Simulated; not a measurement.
# Charge state +1 of Cd_Sr in SrO (Fm-3m), part 2 of 2

One charge state (+1) of a substitutional impurity in SrO (Fm-3m), run in a cell of 54 host atoms with 1 Sr taken out and 1 Cd put in.

Plane-wave PAW DFT, r2SCAN; relaxation and single points of a defect supercell at fixed charge in a uniform background.

So far: Starting point; Relaxing the atoms, r2SCAN.

## (2) Relaxing the atoms, r2SCAN (continued)

Level of this step: plane-wave PAW DFT, r2SCAN; relaxation of all atoms of a defect supercell at fixed charge in a uniform background; PAW set soft_1.

The steps of the relaxation:

| step | energy less that of the first step (eV) | largest force component (eV/Å) |
| --- | --- | --- |
| 1 | 0.0000 | 0.7096 |
| 2 | 0.6849 | 1.2174 |
| 3 | -0.5298 | 0.1240 |
| 4 | -0.5567 | 0.0098 |
| 5 | -0.5567 | 0.0099 |
| 6 | -0.5525 | 0.0655 |
| 7 | -0.5567 | 0.0099 |

Relaxation steps 2, 6 were tried and not accepted.

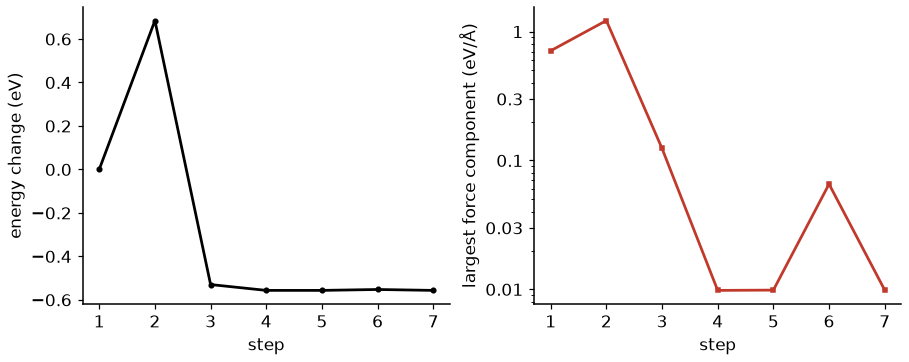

Energy and largest force along the relaxation.

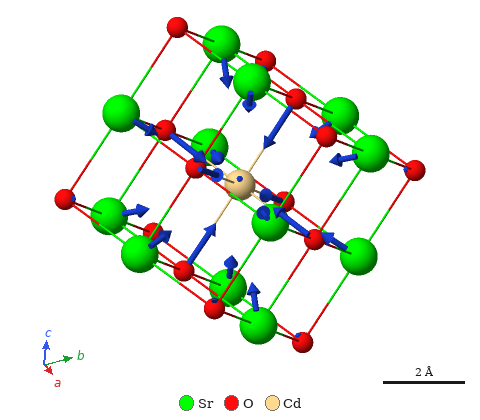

Displacements in the relaxation from the typed sites near the centre, exaggerated, the mean shift taken out; the longest in the cell stands for 0.05 Å.

The atoms that moved most (Å, from the sites as typed, ahead of the random displacement, the mean shift of all atoms taken out):

| atom | dx | dy | dz | length |
| --- | --- | --- | --- | --- |
| O48 | 0.001 | -0.054 | 0.000 | 0.054 |
| O36 | -0.054 | 0.000 | 0.000 | 0.054 |
| O52 | 0.001 | 0.000 | -0.053 | 0.053 |
| O30 | -0.002 | 0.000 | 0.053 | 0.053 |
| O46 | 0.052 | -0.001 | 0.000 | 0.052 |
| O34 | 0.000 | 0.048 | 0.000 | 0.048 |
| Sr39 | 0.024 | -0.023 | -0.001 | 0.034 |
| Sr31 | 0.000 | 0.023 | -0.024 | 0.033 |

The largest force component ends at 0.0099 eV/Å, within the tolerance of 0.02 eV/Å. The energy fell by 0.56 eV, counted from the randomly displaced start.

Neighbours of Cd27 at the end:

| atom | distance (Å) |
| --- | --- |
| O48 | 2.522 |
| O36 | 2.524 |
| O52 | 2.527 |
| O30 | 2.528 |
| O46 | 2.530 |
| O34 | 2.535 |
| Sr39 | 3.614 |
| Sr45 | 3.615 |
| Sr29 | 3.615 |
| Sr33 | 3.615 |
| Sr11 | 3.615 |
| Sr23 | 3.615 |
| Sr31 | 3.618 |
| Sr43 | 3.618 |
| Sr9 | 3.618 |
| Sr15 | 3.618 |

## (3) Single point on the relaxed structure

Defect states can disperse in a cell of this size, so the energy is taken again at a 2×2×2 shifted mesh, on the relaxed structure. This run also reports how far each state near the gap is spread, and the spin density at the nuclei.

The sampling is now a 2×2×2 shifted mesh.

Contents of qp1_M1.point/input.yaml:

```yaml
crystal:
  checkpoint: "../qp1_M1.relax.run"
  host: checkpoint
total_charge: 1
basis:
  ecutwfc: 500
  xc_grid: 2
hamiltonian:
  xc: r2scan
  pseudopotentials: { kind: paw, paw: { folder: soft_1 } }
kpoints:
  mp_grid: { grid: [2, 2, 2], shift: [0.5, 0.5, 0.5] }
magnetization:
  spin_polarized: true
  initial_magnetization: 1
  spin_locking: { lock_magnetization: hard }
scf:
  occupations: { method: fermi_dirac, width: 0.01 }
  max_iter: 80
output:
  forces: true
  eigenvalues: true
  charged_corrections:
    epsilon: 3.86
    static_epsilon: 21.43
    defect_position: [0.5, 0.5, 0.5]
  eigenstates: { localisation: true }
  populations: true
  efg: {}
checkpoint:
  read: "../qp1_M1.relax.run"
  write: "../qp1_M1.point.run"
  compress: false
  write_wavefunctions: false
  write_every: 100000
```

Run with:

```console
> dft run input.yaml --threads 4 --pin off --max-ram 15073MiB --backend cpu --events-out ev --progress --plain --runs-dir out
```

Numbers of over 12 decimals in the logs are rounded to 6 here.

The log of the run:

```text
[...]
crystal.checkpoint: the structure is that of <dir>, a `relax` run, at its step 7: its result, under r2scan at a charge of 1 e; 54 atoms read, 0 with a starting moment; crystal.structure_sha256 for this input is
Sr, Cd: output.efg is read without spin–orbit coupling, which moves field gradients at and beside such atoms by some per cent and up to a factor of two; PAW files take it under magnetization.noncollinear and magnetization.spin_orbit
[...]
Crystal: 54 atoms, lattice volume = 927.516 Å³
Basis set: ecut = 500 eV, 23505 PW (Γ), exchange–correlation on 160×160×160 points (8 copies of the dense FFT grid, shifted against one another)
Bands: 275, of which v1, the nominal top of the filled ones, is band 221 counted from 1 (220 counted from 0)
Symmetry: 1 space group operations
[...]
k-points: 4 of 8 (time reversal used)
[...]
Stability of the state it starts from, as read at its close in the collinear treatment: not read, because the mixer in use, unlike msr1, does not test its closes by its own steps (another_mixer); its run was given moments
Starting moments: Σ|m| = 1 μB on 54 of 54 sites; this step starts from the density that it was given
[...]
SCF iter   1: F=—  HF=-116147.761258 eV  |F-HF|=—  |Δ(HF+E_count)|=         —  Δρ=1.98e-3 (↑2.61e-4 ↓1.98e-3)  dr2=2.68e-2  dr2_τ=3.55e-4  dr2_m=8.28e-3  M=1.000 μB ∫|m|=1.224 μB  β_m=1.20  ethr=5.57e-6  ⟨swp⟩=14.6  Hψ=21299  notcnv=0  defer=9
[...]
spin=Collinear: Kerker preconditioning applied to the charge; magnetization (m = ρ↑ − ρ↓) channel mixes plain (no charge-response kernel on spin).
SCF iter   2: F=—  HF=-116147.764863 eV  |F-HF|=—  |Δ(HF+E_count)|=   3.61e-3  Δρ=1.12e-3 (↑6.90e-4 ↓1.12e-3)  dr2=2.23e-2  dr2_τ=7.67e-5  dr2_m=4.75e-4  M=1.000 μB ∫|m|=1.223 μB  β_m=1.20  ethr=5.57e-6  ⟨swp⟩=2.6  Hψ=4141  notcnv=0  defer=192  κ⁻¹=1.0e0(r=1)
[...]
SCF iter  18: F=-116147.768992 eV  HF=-116147.768992 eV  |F-HF|=1.02e-10  |Δ(HF+E_count)|=   2.41e-8  Δρ=9.37e-7 (↑9.37e-7 ↓9.29e-7)  dr2=3.11e-8  dr2_τ=2.90e-10  dr2_m=4.15e-10  M=1.000 μB ∫|m|=1.219 μB  ethr=1.65e-11  ⟨swp⟩=3.4  Hψ=5146  notcnv=0
SCF 1 converged in 18 iterations: F = -116147.768992 eV  dr2 = 3.11e-8
[...]
this state was not tested for a lower state beside it, because the mixer in use, unlike msr1, does not test its closes by its own steps (another_mixer; see scf.mixing.algorithm and scf.lower_state_search)
SCF converged after 18 iterations
Magnetization: 1.0000 μB (221.0000 up, 220.0000 down)
Absolute magnetization: 1.2179 μB (∫|ρ↑−ρ↓|, with the PAW one-centre terms)
[...]
Per-site moments (μB) at R_I (Å): [(-0.000762772, 1.064082), (0.038572, 1.064038), (-0.00075473, 1.063736), [... 51 left out ...]
Free energy (F): -116147.768992 eV
[...]
Internal energy: -116147.758384 eV  (E = F + TS)
E sigma→0 (E₀):  -116147.763688 eV
Entropy (-TS):   -0.010608 eV (-0.196 meV/atom)
Fermi energy:    7.396266 (↑ 9.383989, ↓ 7.396266) eV
[...]
--- Forces (eV/Å), atoms counted from 1 ---
  atom   1  Sr     0.01070863     0.00307478    -0.00894315
  atom   2  O      0.00373183     0.00793901    -0.00212099
  [... 24 atoms left out ...]
  atom  27  Cd    -0.00273903    -0.00184613    -0.00098640
  [... 2 atoms left out ...]
  atom  30  O      0.00620037     0.00022814     0.01749404
  [... 3 atoms left out ...]
  atom  34  O      0.00333185     0.02144279     0.00078823
  [... 1 atom left out ...]
  atom  36  O     -0.01341295    -0.00225007    -0.00325256
  [... 2 atoms left out ...]
  atom  39  Sr    -0.01826377     0.01617020     0.00378830
  [... 3 atoms left out ...]
  atom  43  Sr    -0.00272501     0.00352848     0.00977598
  [... 1 atom left out ...]
  atom  45  Sr    -0.00637005     0.00594700     0.01016046
  atom  46  O      0.01490106     0.00704868     0.00217063
  [... 1 atom left out ...]
  atom  48  O     -0.00240782    -0.01312964    -0.00220995
  [... 3 atoms left out ...]
  atom  52  O     -0.00629770    -0.00254558    -0.01578091
  [... 2 atoms left out ...]
  max |Σ_I F_I| component: 7.03e-3 eV/Å
--- PAW observables at the nuclei: V_zz in 10²¹ V/m², potentials from the cell's mean, atoms counted from 1 ---
  [... 52 lines on atoms farther from the defect left out ...]
  atom  27  Cd V_zz =    +0.041005   η = 0.9019   by run symmetry: allowed
            electrostatic potential = -7706.636041 V   contact ρ = 1092673.336116 e/Å³   contact ρ_s (e/Å³): all electrons -0.764194, valence -0.728868
  [... 4 lines on atoms farther from the defect left out ...]
  atom  30  O  V_zz =    +4.930072   η = 0.0924   by run symmetry: allowed
[...]
atom  34  O  V_zz =    +4.850255   η = 0.0984   by run symmetry: allowed
[...]
atom  36  O  V_zz =    +4.916137   η = 0.0943   by run symmetry: allowed
[...]
atom  39  Sr V_zz =    +1.063869   η = 0.8663   by run symmetry: allowed
[...]
atom  43  Sr V_zz =    +1.051697   η = 0.8559   by run symmetry: allowed
[...]
atom  45  Sr V_zz =    +1.047629   η = 0.9120   by run symmetry: allowed
[...]
atom  46  O  V_zz =    +4.885223   η = 0.0962   by run symmetry: allowed
[...]
atom  48  O  V_zz =    +4.921724   η = 0.0935   by run symmetry: allowed
[...]
atom  52  O  V_zz =    +4.944902   η = 0.0924   by run symmetry: allowed
[...]
--- Charged-cell corrections in eV (Makov–Payne, q = +1.000 e, ε = 3.860 of the electrons, 21.430 with the ions) ---
[...]
E_corr1          = +0.552417  (monopole, q²α_M/2εL)
  F Makov-Payne    = n/a  (the rows are of the electrons' constant alone; dft place-levels tells what screens the charge)
[...]
--- Band table (eV; the first three rows and the last of 8) ---
[...]
[... further k-points left out ...]
--- Löwdin populations: 54 sites ---
  site symbol       q [e]    m [muB]
     0     Sr      8.3287    -0.0018
     1      O      7.3486     0.0407
  [... 24 atoms left out ...]
    26     Cd     18.6537    -0.0028
  [... 2 atoms left out ...]
    29      O      7.3159     0.0402
  [... 3 atoms left out ...]
    33      O      7.3168     0.0394
  [... 1 atom left out ...]
    35      O      7.3165     0.0391
  [... 2 atoms left out ...]
    38     Sr      8.3303    -0.0017
  [... 3 atoms left out ...]
    42     Sr      8.3304    -0.0017
  [... 1 atom left out ...]
    44     Sr      8.3303    -0.0017
    45      O      7.3166     0.0392
  [... 1 atom left out ...]
    47      O      7.3165     0.0390
  [... 3 atoms left out ...]
    51      O      7.3158     0.0404
  [... 2 atoms left out ...]
  spilling = 0.017022 (of n_electrons = 441.000000)
```

Elapsed: 6.6 min, on 4 threads of Arm Neoverse V1, shared host; peak memory 6.6 GiB.

Reading the cycles: dr2 is the Hartree energy of the density residual (eV), the measure of convergence; HF is the Harris–Foulkes estimate of the energy, which meets the free energy F at convergence.

Under r2SCAN at a 2×2×2 shifted mesh the largest force component on this structure is 0.02 eV/Å.

From eigenstates.tsv, first k-point; energies on the run's zero. The participation number counts the atoms that a state is spread over, of 54; bands count from 0.

| spin | band | energy (eV) | occupation | participation | largest share on | share |
| --- | --- | --- | --- | --- | --- | --- |
| down | 213 | 7.311 | 1.00 | 22.6 | O32 | 0.07 |
| down | 214 | 7.345 | 0.99 | 25.3 | O54 | 0.06 |
| down | 215 | 7.345 | 0.99 | 24.6 | O4 | 0.07 |
| down | 216 | 7.346 | 0.99 | 22.4 | O44 | 0.07 |
| down | 217 | 7.362 | 0.97 | 14.0 | O46 | 0.12 |
| down | 218 | 7.364 | 0.96 | 13.6 | O30 | 0.15 |
| down | 219 | 7.442 | 0.01 | 28.9 | O12 | 0.04 |
| down | 220 | 7.443 | 0.01 | 28.7 | O44 | 0.05 |
| down | 221 | 11.435 | 0.00 | 8.9 | Cd27 | 0.29 |
| down | 222 | 11.900 | 0.00 | 47.8 | Sr39 | 0.03 |
| down | 223 | 11.902 | 0.00 | 47.7 | Sr49 | 0.03 |
| up | 215 | 7.261 | 1.00 | 25.2 | O16 | 0.06 |
| up | 216 | 7.273 | 1.00 | 25.8 | O18 | 0.05 |
| up | 217 | 7.273 | 1.00 | 16.1 | O52 | 0.13 |
| up | 218 | 7.274 | 1.00 | 15.2 | O46 | 0.13 |
| up | 219 | 7.349 | 1.00 | 29.6 | O32 | 0.04 |
| up | 220 | 7.350 | 1.00 | 29.6 | O16 | 0.04 |
| up | 221 | 11.411 | 0.00 | 8.7 | Cd27 | 0.30 |
| up | 222 | 11.901 | 0.00 | 47.8 | Sr39 | 0.03 |
| up | 223 | 11.902 | 0.00 | 47.7 | Sr49 | 0.03 |
| up | 224 | 11.928 | 0.00 | 47.9 | Sr1 | 0.03 |
| up | 225 | 12.385 | 0.00 | 47.0 | Sr37 | 0.03 |

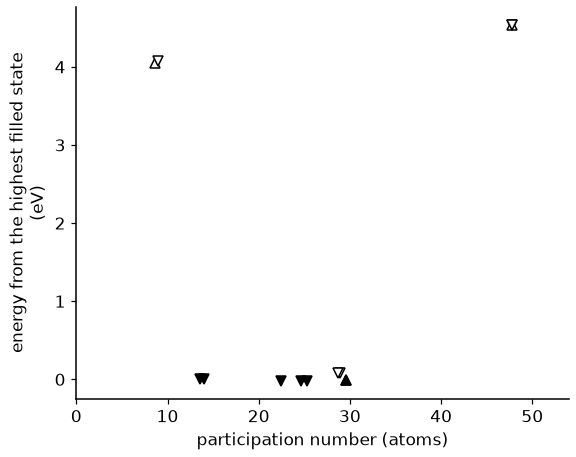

States next to the filling edge at the first k-point: energy against spread. Filled marks are occupied, open marks empty; triangles up and down are the spins.

Löwdin populations of the atoms near the centre, and their excess over far atoms of the same element, which can also hold differences between inequivalent host sites (the log counts sites from 0):

| atom | distance from the centre (Å) | electrons | excess |
| --- | --- | --- | --- |
| Cd27 | 0.00 | 18.654 | - |
| O48 | 2.52 | 7.316 | -0.035 |
| O52 | 2.53 | 7.316 | -0.036 |
| O46 | 2.53 | 7.317 | -0.035 |
| O36 | 2.53 | 7.316 | -0.035 |
| O30 | 2.53 | 7.316 | -0.036 |
| O34 | 2.53 | 7.317 | -0.035 |
| Sr39 | 3.61 | 8.330 | 0.002 |

The largest moments in the atoms' spheres: O28 0.05, O54 0.04, O18 0.04, O22 0.04, O10 0.04, O50 0.04 μB.

Isotropic hyperfine couplings from the contact spin densities (Fermi contact term with core polarisation, no dipolar part), the largest:

| atom | isotope | distance from the centre (Å) | contact spin density (e/Å³) | A (MHz) |
| --- | --- | --- | --- | --- |
| Cd27 | 111Cd | 0.00 | -0.764 | 107.8 |
| O28 | 17O | 4.47 | 0.0389 | -3.5 |
| O54 | 17O | 4.47 | 0.0383 | -3.4 |
| O18 | 17O | 4.47 | 0.0366 | -3.3 |
| O22 | 17O | 4.47 | 0.0364 | -3.3 |
| O10 | 17O | 4.46 | 0.0363 | -3.3 |
| O50 | 17O | 4.46 | 0.0363 | -3.3 |
| O42 | 17O | 4.46 | 0.0359 | -3.2 |
| O26 | 17O | 4.47 | 0.0356 | -3.2 |
| O44 | 17O | 5.77 | 0.0342 | -3.1 |

From the caveats of place-levels on the r2SCAN run of this state at a 2×2×2 shifted mesh, each cut to its opening words:

- charge +1 (1 μB): it parts from the run at its places by a charge that spreads by about 4.3 Å along one vector (1.5 Å or more is wide), by its potential at epsilon 3.86, taken [...]
- charge +1 (1 μB): a band-filling correction moves a carrier to the host's band edge, which changes its energy by -0.131 eV
- charge +1 (1 μB): its alignment with the host at atomic sites is doubtful: the cell is too small to show whether the defect's potential has decayed: take a larger one
- charge +1 (1 μB): flagged: stability check not made

## (4) Outcome

- charge: +1
- total moment: 1.00 μB, locked in the input
- energy gained in the first finished relaxation of this state as set up: 0.56 eV, from the randomly displaced start
- largest displacement from the ideal sites: 0.05 Å
- neighbours of Cd27: O 2.52, O 2.52, O 2.53, O 2.53, O 2.53, O 2.54 Å
- move of Cd27 off its site: 0.00 Å
- states at the filling edge: filled in part
- largest moment in an atom's sphere: 0.05 μB on O28; 7 others come within a tenth of that

At charge +1 the cell relaxes by 0.56 eV from its start (a figure that depends in part on that start) in its first finished relaxation; after the last one (r2SCAN) atoms stand up to 0.05 Å from the ideal sites. place-levels (r2SCAN) holds charge +1 at 1 μB, and puts (+1/0) at 0.00 eV (with band filling) above the valence top, with a gap of 3.80 eV. The energy fell by 0.557 eV from the randomly displaced start; against the sites as typed, O48 ends farthest off, by 0.05 Å, once the mean shift is taken out. Against a neutral run at the same places, place-levels reads the difference in charge as wide (4.32 Å where it is widest against the cell, wide from 1.55 Å); the carrier so read can be that of either run. Under r2SCAN at a 2×2×2 shifted mesh, some levels at the filling edge are filled in part, under a smearing of 0.01 eV. Under r2SCAN at a 2×2×2 shifted mesh, the place-levels run that reads this state adds a band-filling term of -0.13 eV, which it does where it finds carriers beyond a band edge of the host. Under r2SCAN the spin or a carrier reads as spread out; as far as it is, those hyperfine couplings shrink as the cell grows and aren't those of a centre alone. Keep in mind: r2SCAN makes the gap too small and tends to spread out bound carriers; spin–orbit coupling, which can matter with heavy atoms, is left out.

[Logs are printed without paths, hosts, clocks, repeated set-up lines and the standing remarks that a program may print on its own settings, such as how far it seeks lower states.]

[Hosts, paths, dates, database ids (printed as entryN), source tags and the programs' standing remarks are cut or masked in the printed files.]

[A defect's name tells the site on which it was built; relaxed atoms can leave that site.]

[For some hosts the program warned that the k-mesh of the response run may be too coarse for force constants and the static dielectric constant; such warnings are not shown here.]
